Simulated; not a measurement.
# Effective band structure of Cs3Sb

How much of the parent's band structure survives the superstructure in Cs3Sb?

Calculated with an electronic-structure code; DFT, r2SCAN, plane-wave PAW, default files, scalar-relativistic, in the first sound run; inputs show where later runs differ.

## 1. Set-up

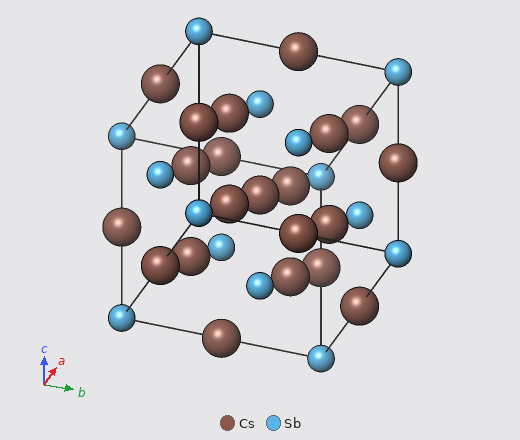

Start, viewed from a free direction; caesium brown, antimony blue. This picture shows the conventional cell, with its axes. Some periodic images of atoms are drawn too.

Coordinates:

```cif
data_structure
_symmetry_space_group_name_H-M 'Fm-3m'
_symmetry_Int_Tables_number 225
_cell_length_a 9.2456
_cell_length_b 9.2456
_cell_length_c 9.2456
_cell_angle_alpha 90.000
_cell_angle_beta 90.000
_cell_angle_gamma 90.000
_cell_volume 790.31
loop_
_atom_site_label
_atom_site_type_symbol
_atom_site_symmetry_multiplicity
_atom_site_Wyckoff_symbol
_atom_site_fract_x
_atom_site_fract_y
_atom_site_fract_z
_atom_site_occupancy
Cs1 Cs 4 b 0.50000 0.00000 0.00000 1
Cs2 Cs 8 c 0.25000 0.75000 0.75000 1
Sb1 Sb 4 a 0.00000 0.00000 0.00000 1
```

## 2. Effective bands

The supercell folds the bands of 4 small cells together. Projecting each state on the small cell's wave vectors undoes that and gives the initial-state part of what angle-resolved photoemission maps, without matrix elements.

File input.yaml:

```yaml
crystal:
  lattice:
    - [0.0, 4.6227803162, 4.6227803162]
    - [4.6227803162, 0.0, 4.6227803162]
    - [4.6227803162, 4.6227803162, 0.0]
  atoms:
    - { symbol: Cs, position: [0.5, 0.5, 0.5] }
    - { symbol: Cs, position: [0.25, 0.25, 0.25] }
    - { symbol: Cs, position: [0.75, 0.75, 0.75] }
    - { symbol: Sb, position: [0.0, 0.0, 0.0] }
kpoints:
  mp_grid: { grid: [6, 6, 6] }
  band_path:
    path:
      - [[0.0, 0.0, 0.0], [0.5, 0.0, 0.5], [0.625, 0.25, 0.625]]
      - [[0.375, 0.375, 0.75], [0.0, 0.0, 0.0], [0.5, 0.5, 0.5], [0.5, 0.25, 0.75], [0.5, 0.0, 0.5]]
    npoints: 8
scf:
  occupations: { method: fermi_dirac, width: 0.02 }
  n_extra_bands: 11
hamiltonian:
  xc: r2scan
  pseudopotentials: { kind: paw }
output:
  forces: true
  stress: true
  dos:
    projected: true
    de: 0.05
    e_range: [-30, 12]
    nscf_kmesh: { grid: [8, 8, 8] }
  fatbands: true
  eigenstates:
    kpoints:
      - [0.0, 0.0, 0.0]
      - [0.08333333, 0.0, 0.08333333]
      - [0.16666667, 0.0, 0.16666667]
      - [0.25, 0.0, 0.25]
      - [0.33333333, 0.0, 0.33333333]
      - [0.41666667, 0.0, 0.41666667]
      # [... 42 more points ...]
      - [-0.33333333, -0.33333333, 0.0]
      - [-0.41666667, -0.41666667, 0.0]
    e_range: [-7.0, 6.0]
    unfold: { supercell_matrix: [[2, 1, 1], [1, 2, 1], [1, 1, 2]] }
```

On the command line:

```
$ dft run input.yaml --threads 4 --pin off --max-ram 8192MiB --backend cpu --events-out ev --progress --plain --runs-dir out
```

Numbers of over 12 decimals in the logs are rounded to 6 here.

Log:

```text
scf.n_extra_bands = 11 over 21 filled bands (N_el = 42.0): the run solves 32 bands
Engine: dft, x86_64-unknown-linux-gnu
Pseudopotentials: kind: paw
Pseudopotential: Cs, paw, valence charge 9, recommended cutoff 500 eV (meta_gga), Cs.paw
Pseudopotential: Sb, paw, valence charge 15, recommended cutoff 500 eV (meta_gga), Sb.paw
Functional definition: r2SCAN
  parameter k0 = 0.174
  parameter k1 = 0.065
  parameter a1 = 4.9479
  exchange = r2scan_x(k0 = k0, k1 = k1, a1 = a1)
  correlation = r2scan_c
Crystal: 4 atoms, lattice volume = 197.579 Å³
Basis set: ecut = 500 eV, 5029 PW (Γ), exchange–correlation on 192×192×192 points (64 copies of the dense FFT grid, shifted against one another)
Bands: 32, of which v1, the nominal top of the filled ones, is band 21 counted from 1 (20 counted from 0)
Symmetry: 48 space group operations
Space group: Fm-3m (ITA 225), of the structure as read, at distance tolerance 5.8e-5 Å
k-points: 16 of 216
Non-local potential: Cs, projectors of the file, l = 0: 3, l = 1: 2, l = 2: 2, l = 3: 2
Non-local potential: Sb, projectors of the file, l = 0: 2, l = 1: 2, l = 2: 2, l = 3: 2
PAW form: soft (Blöchl's): semilocal exchange-correlation on the pseudo side does not see the compensation charge
PAW frozen core: Cs, regenerated for the run's functional (the file was generated under x = pbe(κ = 0.804, μ = 0.219515), c = pbe(β = 0.066725))
PAW frozen core: Sb, regenerated for the run's functional (the file was generated under x = pbe(κ = 0.804, μ = 0.219515), c = pbe(β = 0.066725))
PAW one-centre angular grid: Cs, 302 points (default); XC on 160 Gauss nodes
PAW one-centre angular grid: Sb, 590 points (default); XC on 160 Gauss nodes
Initial density: superposition of atomic densities (neutral atoms: chi_scale 0, normalization atom), corrected by the library's trained network
Initial wavefunctions: pseudopotential atomic-orbital guess
Functional: x = r2scan, c = r2scan; τ floored in thin density (d = 2e-4 eV/Å³)
SCF iter   1: F=—  HF=-23558.988987 eV  |F-HF|=—  |Δ(HF+E_count)|=         —  Δρ=4.38e-3  dr2=1.02e-1  dr2_τ=2.20e-3  ethr=1.77e-3  ⟨swp⟩=11.5  Hψ=3043  notcnv=0
preconditioner: auto → Resta (q_TF=auto, 2.108 Å⁻¹)  ε∞=2.4  [insulator: Δε(μ)=1.379 eV  Ē_g=11.336 eV  σ=0.020 eV  W_gap=1.00  n_scr=26 (ndim 8)  ℏωp=13.5 eV  f_vac=0.000  D(μ)=0.00/eV (n_scr^D=0)  ε∞_Penn≈2.4]
SCF iter   2: F=—  HF=-23558.997545 eV  |F-HF|=—  |Δ(HF+E_count)|=   8.56e-3  Δρ=1.80e-3  dr2=9.15e-3  dr2_τ=5.03e-4  ethr=2.43e-4  ⟨swp⟩=3.0  Hψ=881  notcnv=0  defer=74
SCF iter   3: F=—  HF=-23558.997509 eV  |F-HF|=—  |Δ(HF+E_count)|=   3.64e-5  Δρ=6.79e-4  dr2=6.57e-4  dr2_τ=5.84e-5  ethr=2.18e-5  ⟨swp⟩=3.0  Hψ=776  notcnv=0  defer=74
SCF iter   4: F=—  HF=-23558.997796 eV  |F-HF|=—  |Δ(HF+E_count)|=   2.88e-4  Δρ=1.20e-4  dr2=3.51e-5  dr2_τ=8.92e-7  ethr=1.56e-6  ⟨swp⟩=2.4  Hψ=690  notcnv=0  defer=74
SCF iter   5: F=—  HF=-23558.997769 eV  |F-HF|=—  |Δ(HF+E_count)|=   2.78e-5  Δρ=2.03e-5  dr2=1.11e-6  dr2_τ=6.32e-8  ethr=8.35e-8  ⟨swp⟩=2.0  Hψ=766  notcnv=0  defer=74
SCF iter   6: F=-23558.997769 eV  HF=-23558.997769 eV  |F-HF|=1.21e-8  |Δ(HF+E_count)|=   3.10e-7  Δρ=4.55e-6  dr2=7.15e-8  dr2_τ=1.44e-9  ethr=2.38e-10  ⟨swp⟩=12.2  Hψ=2951  notcnv=0
SCF 1 converged in 6 iterations: F = -23558.997769 eV  dr2 = 7.15e-8
  greatest PAW one-centre occupation: 0.993 electrons in one spin orbital (limit 2), on the Sb atom at site 3 (counted from 0), in its partial waves of l = 2
NSCF: frozen V_eff on 50 k-points
NSCF: frozen V_eff on 29 k-points
[...]
SCF converged after 6 iterations
Free energy (F): -23558.997769 eV
Harris-Foulkes:  -23558.997769 eV  (|F-HF|=1.21e-8)
Internal energy: -23558.997769 eV  (E = F + TS)
E sigma→0 (E₀):  -23558.997769 eV
Fermi energy:    6.577928 eV
--- Per-component energies (eV) ---
  E_band       = -369.223492
  E_kinetic    = 634.008509
  E_local      = -2742.263388  (includes V_loc(G=0)·N_el)
  E_nonlocal   = 451.476620
  E_hartree    = 1172.851653
  E_xc         = -615.498388
  E_vxc        = -516.176298  (∫ρ·V_xc dr)
  E_paw        = -19883.126418  (= ΣΔE_a)
  E_vpaw       = -568.585908  (= ΣTr[D̂ρ^β])
  E_aug_tail   = -0.000001  (compensation charges beyond the density's cutoff)
  E_vtau       = 26.602181  (kinetic-family band-sum trace: ∫τ·v_τ [+ j·A + Jᵃ·Aᵃ] dr)
  E_ewald      = -2577.102030
  E_core_change = 0.655675  (= ΣΔE_core)
  E_smearing   = -0.000000  (= −TS)
  E_closure    = 0.000000  (closes the sum)
  Σ components = -23558.997769   (vs F -23558.997769, Δ=0.00e0)
--- Forces (eV/Å), atoms counted from 1 ---
  atom   1  Cs     0.00000000    -0.00000000    -0.00000000
  atom   2  Cs     0.00000000     0.00000000    -0.00000000
  atom   3  Cs    -0.00000000    -0.00000000     0.00000000
  atom   4  Sb    -0.00000000     0.00000000    -0.00000000
  max |Σ_I F_I| component: 8.10e-18 eV/Å
--- Stress (GPa, compression-positive) ---
       -0.096798      -0.000000      -0.000000
       -0.000000      -0.096798       0.000000
        0.000000      -0.000000      -0.096798
  P = ⅓ Tr σ = -0.0968 GPa (-0.968 kbar)
--- Band table (eV; the first three rows and the last of 16) ---
  k-point 0: bands = [... 17 lower, -1.4615, 5.5503, 5.5503, 5.5503, 7.1813, 7.3740, 7.3740, 9.4586, ... 7 higher]
  k-point 1: bands = [... 17 lower, -1.3910, 5.3470, 5.5181, 5.5181, 7.6900, 7.6900, 7.7889, 9.0756, ... 7 higher]
  k-point 2: bands = [... 17 lower, -1.2822, 5.2377, 5.4911, 5.4911, 8.4459, 8.4459, 8.5397, 8.8563, ... 7 higher]
  k-point 15: bands = [... 17 lower, -1.2129, 5.3187, 5.6694, 5.8025, 7.9206, 7.9573, 8.6567, 8.9908, ... 7 higher]
```

Run time: 6 s. Hardware: 4 threads of AMD EPYC 9R45, shared host; peak memory 1.1 GiB.

This step gave:

| Property | Result |
| --- | --- |
| free energy | -23558.9978 eV |
| Fermi energy | 6.578 eV |
| symmetry operations | 48 |
| pressure | -0.09680 GPa |
| gap on the k-mesh | 1.243 eV |
| zero of energy | valence-band maximum |
| share of occupied states in no projected shell | 0.0106 of the occupied states in the window |
| gap on the path | 1.243 eV |
| least direct gap on the path | 1.512 eV |
| valence top on path | 0 eV |

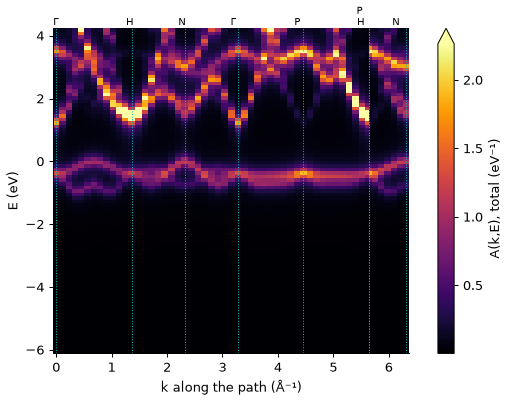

A(k,E), total over k along the path and E. Zero: valence-band maximum.

Electronic bands along the path, in eV, zero at the valence-band maximum; v1 is the highest filled band, c1 the lowest empty one:

```csv
point,v4,v3,v2,v1,c1,c2,c3,c4
Γ,-7.40,-0.39,-0.39,-0.39,1.24,1.44,1.44,3.52
X,-7.16,-0.76,0.00,0.00,1.51,1.84,2.87,3.02
U,-7.15,-0.60,-0.28,-0.20,1.98,2.05,2.80,3.16
jump to K,-7.15,-0.60,-0.28,-0.20,1.98,2.05,2.80,3.16
Γ,-7.40,-0.39,-0.39,-0.39,1.24,1.44,1.44,3.52
L,-7.18,-0.71,-0.45,-0.45,2.70,2.92,2.92,3.39
W,-7.15,-0.46,-0.46,-0.18,2.04,2.43,2.43,2.95
X,-7.16,-0.76,0.00,0.00,1.51,1.84,2.87,3.02
```

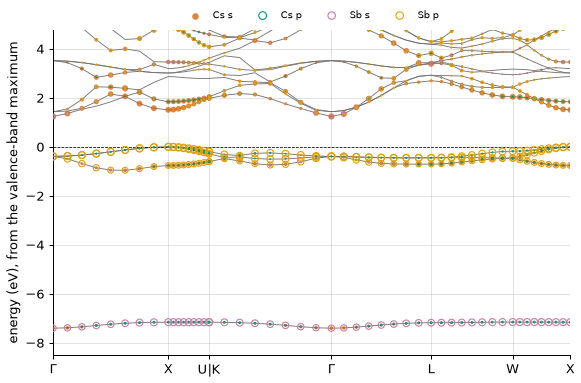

Electronic bands along the path; dots are coloured as in the legend, and their area grows with the weight.

Peaks of A(k,E) at the labelled points: for each region the eleven nearest the zero at most, each over 6 % of that point's highest, and the highest may be left out; weight and spread sum the levels within three half widths or 0.3 eV, so near peaks share levels. Peaks of the spectral function:

```csv
point,weight on,E (eV),A (1/eV),weight near the peak,rms spread of levels (eV)
Γ,total,-0.38,1.322,0.616,0
Γ,total,1.24,1.846,0.867,0.02
Γ,total,3.52,1.729,0.809,0
H,total,-0.38,1.221,0.563,0
H,total,1.44,4.128,1.958,0.022
N,total,-0.76,0.415,0.17,0
N,total,0,1.188,0.544,0
N,total,1.52,1.194,0.878,0.164
N,total,1.82,1.068,0.878,0.164
N,total,3.02,1.828,0.982,0.148
P,total,-0.38,1.933,0.91,0
P,total,1.26,0.177,0.087,0.091
P,total,3.52,2.3,1.075,0
```

Edge weights, by row:

```csv
state (among the solved points),E (eV),k1,k2,k3,weight
valence top,0,0,0,0.5,0.272
valence top,0,0.5,0.5,0,0.272
valence top,0,0.25,0.25,0.75,0.228
valence top,0,0.75,0.75,0.25,0.228
conduction bottom,1.243,0,0,0,0.858
conduction bottom,1.243,0.75,0.75,0.75,0.058
conduction bottom,1.243,0.25,0.25,0.25,0.058
conduction bottom,1.243,0.5,0.5,0.5,0.026
```

The DOS has structure finer than the step of the table below, so its rows give means over 2.5 eV, whole bins alone (the curve runs from -29.1 to 3.92 eV). Peaks (eV: height): total -27.58: 100, -23.38: 33.1, -10.98: 38.6, -9.68: 43.9; Cs 5p -10.98: 37.8, -9.68: 43.7; Sb 5p -0.68: 4.93, -0.38: 11.7; Sb 5s -7.18: 14.8; Cs 6s -23.38: 1.15, -7.18: 1.07, -0.68: 2.16, 2.22: 2.70.

* holds the states left over by the projection beside any projected weight of its own. The DOS by E, zero at the valence-band maximum; means over each step; 7 of 8 lines; values in states/eV/cell:

```csv
E (eV),total,Cs 5p,Sb 5p,Sb 5s,Cs 6s,Cs 6p*,Sb 4d
-27.5,4.00,5.1e-5,0,0,2.3e-4,0,4.00
-25.0,0.800,5.1e-4,5.2e-4,2.7e-4,0.0397,0,0
-22.5,1.60,9.5e-4,0.00583,7.7e-5,0.0612,0,0
-20.0,0,0,0,0,0,0,0
-17.5,0,0,0,0,0,0,0
-15.0,0,0,0,0,0,0,0
-12.5,0,0,0,0,0,0,0
-10.0,7.20,7.05,0.0290,0.0278,0.0892,0.00373,0
-7.5,0.800,0,4.8e-4,0.686,0.0633,0.0499,0
-5.0,0,0,0,0,0,0,0
-2.5,0,0,0,0,0,0,0
0.0,2.40,0,1.88,0.00715,0.298,0.217,0
2.5,4.83,0,0.172,0.0525,0.878,3.73,1.5e-4
```

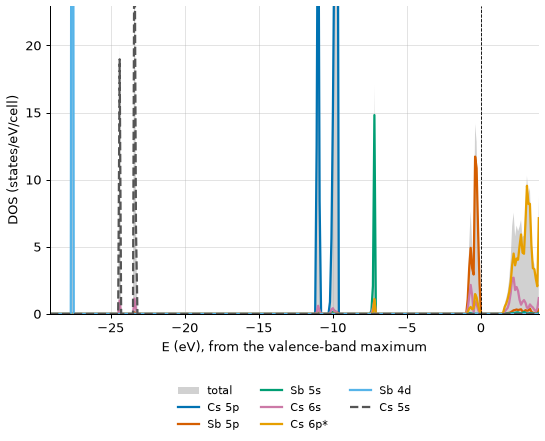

DOS against E. The peaks of deep states run off the scale.

Simulated valence spectra by photon energy, shown to 13 eV, since a deeper line would dwarf them at some energies; the 100 % can be that line's tail at the edge; this run's widths, added to any smearing of the DOS itself: Gaussian 0.45 eV, Lorentzian 0.05 eV plus 0.05 an eV of depth. The intensity by binding energy, zero at the valence-band maximum; values in % of the maximum within 13 eV:

```csv
binding energy (eV),21.2 eV,60 eV,1486.7 eV,5414.7 eV,9251.7 eV
-1,0.193,1.49,0.382,0.314,0.310
0,6.03,10.5,11.1,10.2,9.83
1,2.72,5.83,5.27,4.96,4.92
2,0.291,1.91,0.519,0.444,0.447
3,0.322,2.06,0.543,0.471,0.480
4,0.420,2.32,0.676,0.608,0.629
5,0.593,2.73,0.943,0.896,0.948
6,0.920,3.58,1.67,1.75,1.95
7,1.69,12.4,11.1,14.2,17.8
8,3.75,7.43,5.23,5.53,6.00
9,18.4,20.9,18.8,18.8,18.8
10,88.4,88.9,88.5,88.5,88.5
11,54.8,56.7,54.9,54.8,54.8
12,-,11.7,8.12,7.94,7.94
```

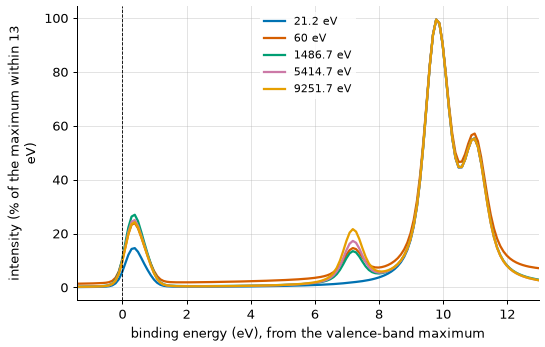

Intensity, plotted against binding energy.

Maxima picked by a test of local sharpness, so broad peaks and shoulders can be missing; peaks within 0.45 eV of a curve's cut are left out. Valence peaks, by row:

```csv
photon energy (eV),binding energy (eV),height (% of the maximum within 13 eV),main shell,its share (%)
21.2,9.809,100,Cs 5p,99.88
21.2,0.3591,14.78,Sb 5p,98.25
60,27.61,1869,Sb 4d,99.97
60,10.96,57.41,Cs 5p,93.04
60,9.809,100,Cs 5p,96.08
60,7.209,14.69,Sb 5s,69.66
60,0.3591,24.11,Sb 5p,90.27
1487,27.61,151,Sb 4d,99.41
1487,23.46,28.24,Cs 5s,82.73
1487,10.96,55.69,Cs 5p,98.83
1487,9.809,100,Cs 5p,99
1487,7.209,13.54,Sb 5s,83.27
1487,0.3591,27.27,Sb 5p,96.18
5415,27.61,45.53,Sb 4d,97.38
5415,23.41,33.69,Cs 5s,95.35
5415,10.96,55.57,Cs 5p,99.05
5415,9.809,100,Cs 5p,99.01
5415,7.209,17.34,Sb 5s,87.42
5415,0.3591,25.29,Sb 5p,95.42
9252,27.56,26.64,Sb 4d,94.05
9252,23.41,43.02,Cs 5s,97.66
9252,10.96,55.54,Cs 5p,98.92
9252,9.809,100,Cs 5p,98.83
9252,7.209,21.72,Sb 5s,89.79
9252,0.3591,24.44,Sb 5p,94.41
```

The broadened DOS, unweighted empty DOS by E, zero at the valence-band maximum; read off at these points:

```csv
E (eV),"broadened DOS, unweighted empty DOS (states/eV/cell)"
0.50,0
1.00,0.00763
1.50,0.551
2.00,4.07
2.50,6.40
3.00,7.59
3.17,7.93
```

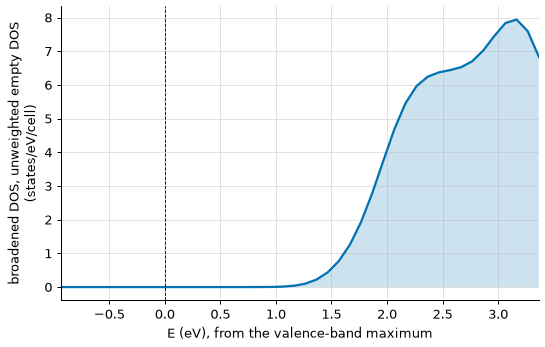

Broadened DOS, unweighted empty DOS against E.

Recipe: projected DOS times atomic cross section and asymmetry factor (unpolarised light, 60° from the beam), occupied states only, Fermi edge at 300 K, a Lorentzian width of 0.05 eV growing by 0.05 eV per eV of binding energy, and a resolution of 0.45 eV. Curves are cut 10 eV under the photon energy, above any shell that the free atom's threshold puts out of reach, or at the lower edge of the window: 11.2 eV at 21.2 eV, 29.1 eV at 60 eV, 29.1 eV at 1486.7 eV, 29.1 eV at 5414.7 eV and 29.1 eV at 9251.7 eV. A star in tables and legends marks shells that hold the states left over by the projection (1.1 % of the filled ones), a stand-in for orbitals that the files don't project on. Matrix elements of the solid and inelastic losses aren't modelled, nor non-dipole terms, which matter above 3 keV.

Share of each shell in the spectrum's area (%), by photon energy:

```csv
shell,21.2 eV,60 eV,1486.7 eV,5414.7 eV,9251.7 eV
Cs 5s,0.0,0.9,10.4,21.7,29.2
Cs 5p,93.8,4.0,29.6,44.8,46.1
Sb 5s,0.0,0.3,2.0,4.0,5.3
Sb 5p,6.1,0.4,3.5,4.9,4.9
Sb 4d,0.0,94.3,54.2,24.2,14.1
```

Cross sections used, in Mb an electron:

```csv
shell,21.2 eV,60 eV,1486.7 eV,5414.7 eV,9251.7 eV
Cs 5s,-,0.069,0.0013,1.1e-4,3.8e-5
Cs 5p,4.1,0.10,0.0011,7.5e-5,1.9e-5
Sb 5s,0.016,0.056,7.3e-4,6.4e-5,2.1e-5
Sb 5p,0.97,0.038,5.0e-4,3.0e-5,7.5e-6
Sb 4d,-,4.8,0.0043,8.5e-5,1.2e-5
```

States with weight above 0.08 nearest the zero at Γ of the zone, within the window kept, -0.9 to 4.2 eV (levels that the program groups as degenerate share a row):

```csv
E (eV),"weight, total"
-0.39,0.62
1.24,0.86
3.52,0.81
```

States with weight above 0.08 nearest the zero at H of the zone, within the window kept, -0.9 to 4.2 eV (levels that the program groups as degenerate share a row):

```csv
E (eV),"weight, total"
-0.39,0.56
1.44,1.93
```

States with weight above 0.08 nearest the zero at N of the zone, within the window kept, -0.9 to 4.2 eV (levels that the program groups as degenerate share a row):

```csv
E (eV),"weight, total"
-0.76,0.17
0.00,0.54
1.51,0.48
1.84,0.40
3.02,0.81
3.46,0.12
```

States with weight above 0.08 nearest the zero at P of the zone, within the window kept, -0.9 to 4.2 eV (levels that the program groups as degenerate share a row):

```csv
E (eV),"weight, total"
-0.39,0.91
3.52,1.07
```

At this level the gap is 1.24 eV on the path.

[end of part 1 of 2]

[Logs are printed without paths, hosts, clocks, repeated set-up lines and the standing remarks that a program may print on its own settings, such as how far it seeks lower states.]

[Hosts, paths, dates, database ids (printed as entryN), source tags and the programs' standing remarks are cut or masked in the printed files.]

[Maps of the electrostatic potential energy from the program leave out the sawtooth potential of an applied field or a dipole correction, so their vacuum need not be flat; work functions include it.]
